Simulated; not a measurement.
# Magnetic order in a calculation of EuSn₃

EuSn₃ (space group Pm3̄m, No. 221). Collinear spins, PBE+U. Red arrows stand for moments up, blue ones for moments down; the arrows' direction in space is only a way to draw them. Other atoms are drawn small. Thin lines mark a cell that repeats in the calculation.

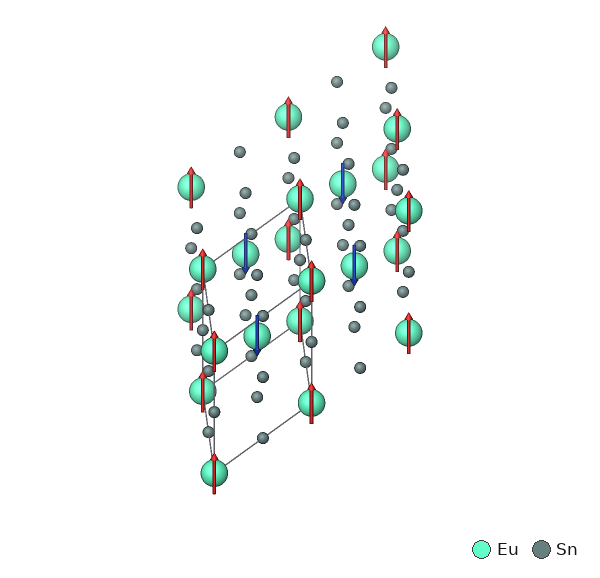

The Eu atoms carry 6.93 μB each, as the program attributes them to the atoms. Counted once each, as many moments point up as down, so the order is antiferromagnetic; the picture shows some atoms more than once. Seen from any one Eu atom, all six Eu at 4.76 Å are antiparallel; all twelve Eu at 6.74 Å are parallel. Whether this order is the lowest in energy takes runs of other orders to tell.

Run time: 64 s on 2 threads of Arm Neoverse N1, shared host (SCF, PBE+U, spin-polarised, EuSn3, 8 atoms, k-mesh 4×8×8, cutoff 420 eV).
